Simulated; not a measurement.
# Geometry relaxation, with input and output: Ga4P4HC (part 1 of 5)

System: Ga4P4HC (slab, 10 atoms in the cell).
Method: DFT r2SCAN, scalar-relativistic, plane waves, PAW, spin-polarised.

The structure derives from an entry of the Crystallography Open Database. The input holds or restrains some coordinates. Forces given for the steps count only the free coordinates. It belongs to a series of runs on one base structure; here: CH put at a hollow P-P-Ga site.

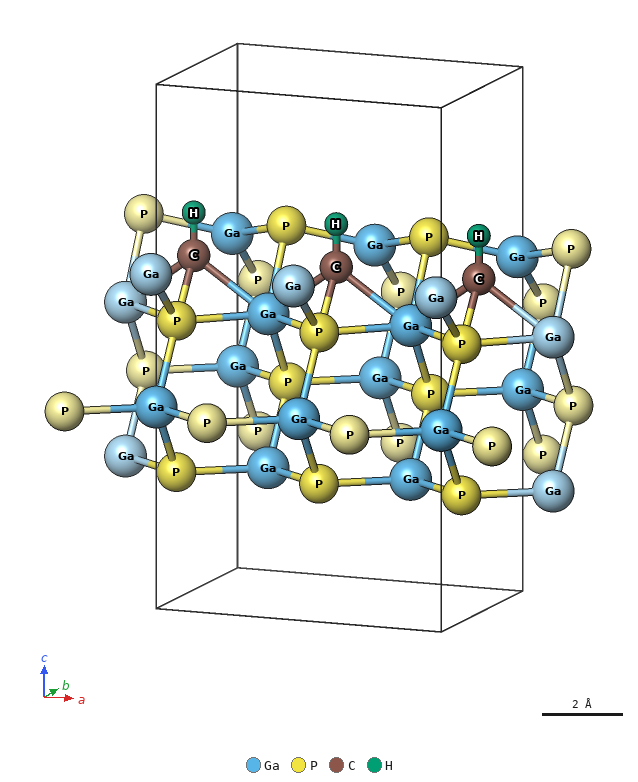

**Figure 1.** The starting structure (ball-and-stick view of the 2 × 1 repeat of the cell, with the vacuum cut short, seen slightly off an axis; neighbours outside the cell are drawn fainter). An atom can appear more than once, as a periodic image.

**Input**
```yaml
crystal:
  lattice:
    - [3.8540855109, 0.0, 0.0]
    - [0.0, 5.4505, 0.0]
    - [0.0, 0.0, 25.8811282663]
  atoms:
    - { symbol: Ga, position: [0.5, 0.5, 0.328424631] }
    - { symbol: P, position: [0.0, 0.25, 0.328424631] }
    - { symbol: Ga, position: [0.0, 0.0, 0.4028820787] }
    - { symbol: P, position: [0.5, 0.75, 0.4028820787] }
    - { symbol: Ga, position: [0.5, 0.4997288005, 0.480668289] }
    - { symbol: P, position: [0.0, 0.2535052801, 0.4780086739] }
    - { symbol: Ga, position: [0.0, -0.0645043098, 0.5367909817] }
    - { symbol: P, position: [0.5, 0.7255012905, 0.5589018232] }
    - { symbol: C, position: [0.0, 0.4621660904, 0.5341733804], spin: 1.0 }
    - { symbol: H, position: [0.0, 0.4621660904, 0.5766753915] }
basis:
  ecutwfc: 500
kpoints:
  mp_grid: { grid: [7, 5, 1] }
hamiltonian:
  xc: r2scan
scf:
  occupations: { method: gaussian, width: 0.05 }
output:
  forces: true
  eigenvalues: true
  populations: true
  write_density: true
  write_potential: true
  elf: true
  volumetric_format: npy
magnetization:
  spin_polarized: true
relax:
  adjacent_minimum: "off"
  f_tol: 0.03
  max_steps: 70
  constraints: [{ sites: [0, 1, 2, 3] }]
efield:
  axis: 3
  dipole_correction: true
  ramp_width: 0.04
```

Machine: 2 threads of AMD EPYC (Zen 5), 32 GiB of memory available, shared host.

Run as:
```bash
dft run input.yaml --threads 2 --pin off --max-ram 5120MiB --backend cpu --events-out ev --progress --plain --runs-dir out
```

**Log**
```
Engine: dft, x86_64-unknown-linux-gnu
Pseudopotentials: kind: paw
Pseudopotential: Ga, paw, valence charge 13, recommended cutoff 500 eV (meta_gga), Ga.paw
Pseudopotential: P, paw, valence charge 5, recommended cutoff 500 eV (meta_gga), P.paw
Pseudopotential: C, paw, valence charge 4, recommended cutoff 500 eV (meta_gga), C.paw
Pseudopotential: H, paw, valence charge 1, recommended cutoff 500 eV (meta_gga), H.paw
Functional definition: r2SCAN
  parameter k0 = 0.174
  parameter k1 = 0.065
  parameter a1 = 4.9479
  exchange = r2scan_x(k0 = k0, k1 = k1, a1 = a1)
  correlation = r2scan_c
Crystal: 10 atoms, lattice volume = 543.677 Å³
Basis set: ecut = 500 eV, 13675 PW (Γ), exchange–correlation on 120×160×768 points (64 copies of the dense FFT grid, shifted against one another)
Bands: 49, of which v1, the nominal top of the filled ones, is band 39 counted from 1 (38 counted from 0)
Symmetry: 2 space group operations
k-points: 12 of 35 (time reversal used)
Non-local potential: Ga, projectors of the file, l = 0: 2, l = 1: 2, l = 2: 3, l = 3: 1
Non-local potential: P, projectors of the file, l = 0: 2, l = 1: 2, l = 2: 2
Non-local potential: C, projectors of the file, l = 0: 2, l = 1: 2, l = 2: 1
Non-local potential: H, projectors of the file, l = 0: 2, l = 1: 1
PAW form: soft (Blöchl's): semilocal exchange-correlation on the pseudo side does not see the compensation charge
PAW frozen core: Ga, regenerated for the run's functional (the file was generated under x = pbe(κ = 0.804, μ = 0.2195149727645171), c = pbe(β = 0.06672455060314922))
PAW frozen core: P, regenerated for the run's functional (the file was generated under x = pbe(κ = 0.804, μ = 0.2195149727645171), c = pbe(β = 0.06672455060314922))
PAW frozen core: C, regenerated for the run's functional (the file was generated under x = pbe(κ = 0.804, μ = 0.2195149727645171), c = pbe(β = 0.06672455060314922))
PAW one-centre angular grid: Ga, 590 points (default); XC on 160 Gauss nodes
PAW one-centre angular grid: P, 302 points (default); XC on 160 Gauss nodes
PAW one-centre angular grid: C, 302 points (default); XC on 239 of its mesh's 2573 points in the sphere
PAW one-centre angular grid: H, 302 points (default); XC on 160 Gauss nodes
Initial density: superposition of atomic densities (neutral atoms: chi_scale 0, normalization atom)
Starting moments: Σ|m| = 1 μB on 1 of 10 sites
Initial wavefunctions: pseudopotential atomic-orbital guess
Functional: x = r2scan, c = r2scan; τ floored in thin density (d = 2e-4 eV/Å³)
```

The r2SCAN relaxation behind this (10 atoms in its input) took 12 min of wall time on 2 threads of AMD EPYC 9R45 (Zen 5). The machine was shared with other jobs. The program was a development build.
